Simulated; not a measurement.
# Fermi surface of V3Re in space group Fm-3m

```cif
data_structure
_symmetry_space_group_name_H-M 'P 1'
_symmetry_Int_Tables_number 1
_cell_length_a 4.2447
_cell_length_b 4.2447
_cell_length_c 4.2447
_cell_angle_alpha 60.000
_cell_angle_beta 60.000
_cell_angle_gamma 60.000
_cell_volume 54.08
loop_
_atom_site_label
_atom_site_type_symbol
_atom_site_fract_x
_atom_site_fract_y
_atom_site_fract_z
_atom_site_occupancy
V1 V 0.75000 0.75000 0.75000 1
V2 V 0.25000 0.25000 0.25000 1
V3 V 0.00000 0.00000 0.00000 1
Re1 Re 0.50000 0.50000 0.50000 1
```

All numbers here come from DFT PBEsol, scalar-relativistic, plane waves, PAW; levels and slopes on a dense k mesh at the converged density. No spin polarisation. The levels come from a k mesh of 34×34×34 points. The geometry was not relaxed (residual pressure −6 GPa). The cell comes from a database of computed structures, not from a measurement.

### 1. The sheets

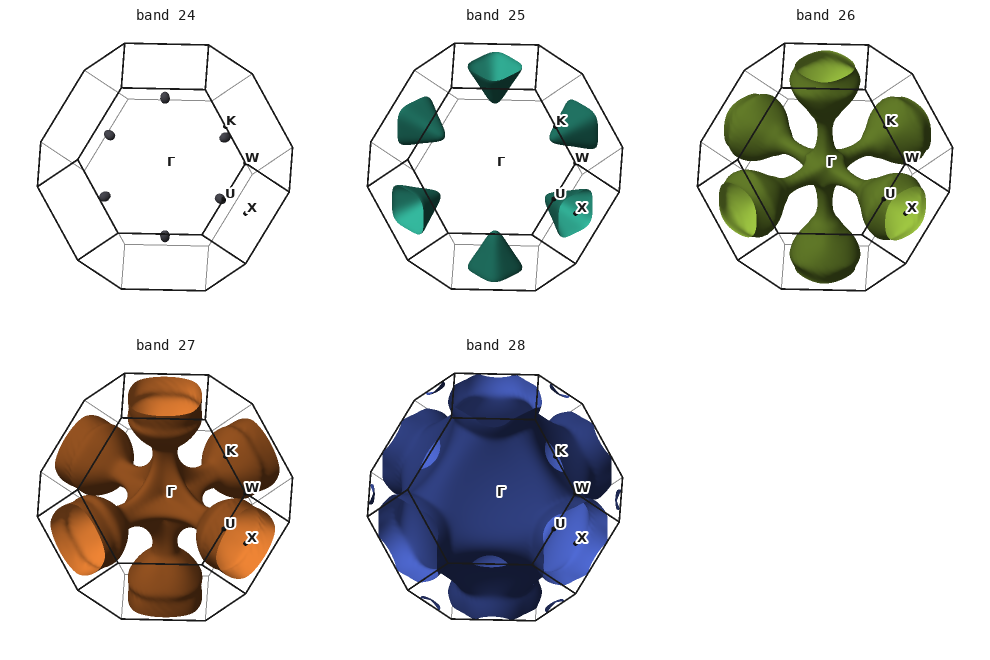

The figure shows the computed Fermi surface of this crystal. Each panel holds one band. The brighter face of a sheet looks towards empty states.

Q: Describe the Fermi surface sheet by sheet.

A: Five bands cross the Fermi level; this is a three-dimensional metal.

Band 24: specks under 0.04 % of the zone, which the mesh doesn't resolve and which may come from the interpolation.
Band 25: three hole pockets centred at X (each 1.1 % of the zone).
Band 26: an open hole network that joins neighbouring zones in all directions (15 % of the zone).
Band 27: an open hole network that joins neighbouring zones in all directions (21 % of the zone).
Band 28: a sheet that is open in all directions, neither an electron nor a hole pocket (the band is filled at L and empty at Γ and X).
A pocket cut by a face of the zone is counted once with the part on the opposite face.

Q: How large are the density of states and the plasma frequency?

A: The density of states at the Fermi level is 4.3 states/eV per primitive cell. The intraband plasma frequency is 7.0 eV in all directions.

### 2. Cuts and bands

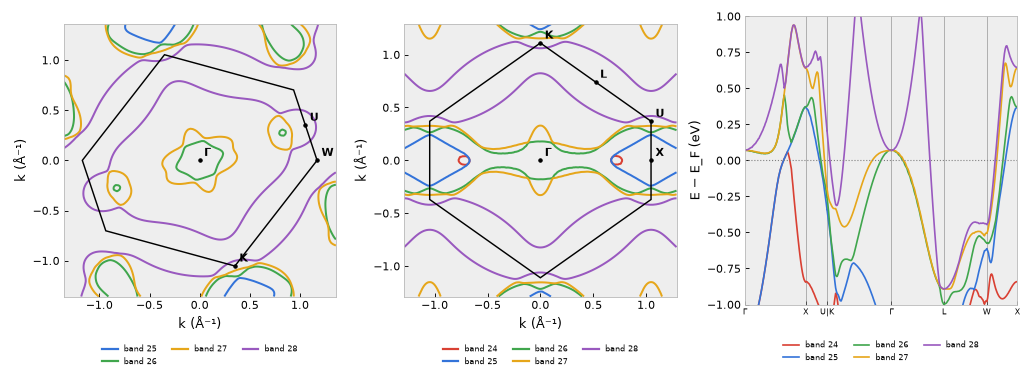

This crystal: cuts through the Fermi surface in the plane through Γ, W and U and the plane through Γ, X and L, and the bands that cross the Fermi level.

Q: Give each band's level at the labelled points, in eV from the Fermi level.

A:
| band | Γ | X | L |
| --- | --- | --- | --- |
| band 24 | below | −0.84 | below |
| band 25 | below | +0.37 | below |
| band 26 | +0.07 | +0.37 | −1.00 |
| band 27 | +0.07 | +0.64 | −0.89 |
| band 28 | +0.07 | +0.64 | −0.89 |

Negative values are filled states; "above" and "below" lie outside the plotted window.

### 3. Speeds

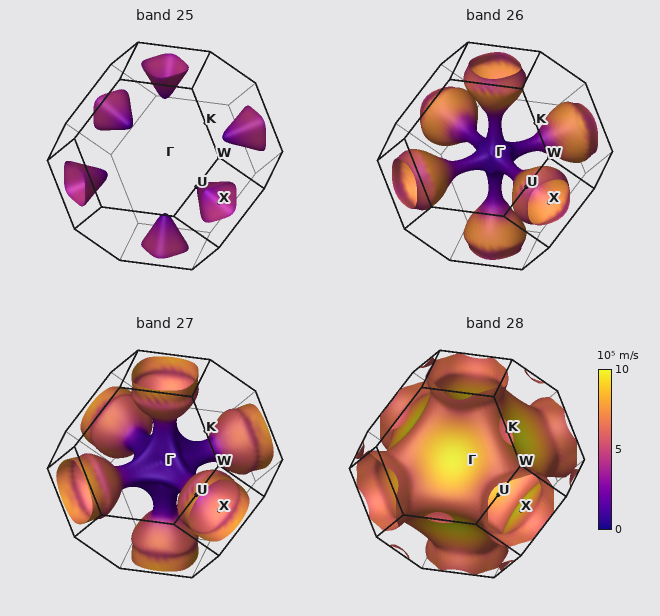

Fermi surface of this crystal (the four sheets of greatest area among five bands), coloured by the Fermi speed.

Q: How fast are the electrons on each sheet?

A: Band 25: 2.0 to 4.5 × 10⁵ m/s over most of the sheet, 3.7 × 10⁵ m/s on average over states. Band 26: 1.2 to 7.5 × 10⁵ m/s over most of the sheet, 3.9 × 10⁵ m/s on average over states. Band 27: 1.1 to 7.9 × 10⁵ m/s over most of the sheet, 3.1 × 10⁵ m/s on average over states. Band 28: 6.0 to 9.6 × 10⁵ m/s over most of the sheet, 7.1 × 10⁵ m/s on average over states.

Q: Which of these bands adds most to the density of states at the Fermi level?

A: Band 27, with 1.8 of 4.3 states/eV per cell.

### 4. Weight on the atoms

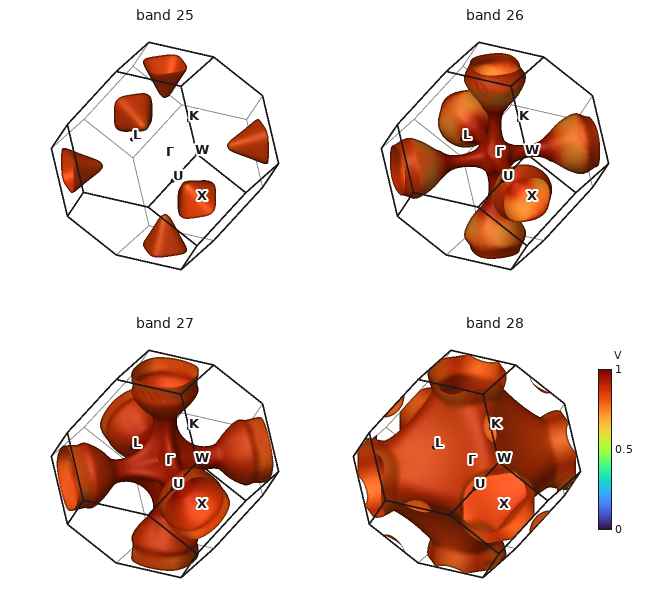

Fermi surface of this crystal (the four sheets of greatest area among five bands), coloured by the weight of the states on V (Voronoi cells).

Q: On which elements do the states at the Fermi level lie?

A: Band 25: V (84 %) and Re (16 %). Band 26: V (87 %) and Re (13 %). Band 27: V (89 %) and Re (11 %). Band 28: V (84 %) and Re (16 %).

Spin-orbit coupling is left out; with Re it can split, shift or remove sheets. A magnetic state wasn't tried and may lie lower. Necks and pockets thinner than about two mesh steps aren't resolved, so separate pockets may in truth be joined.

The run (self-consistency and the dense mesh) took 86 s on 1 thread of Arm Neoverse V1 (shared host), peak memory 1 GiB.
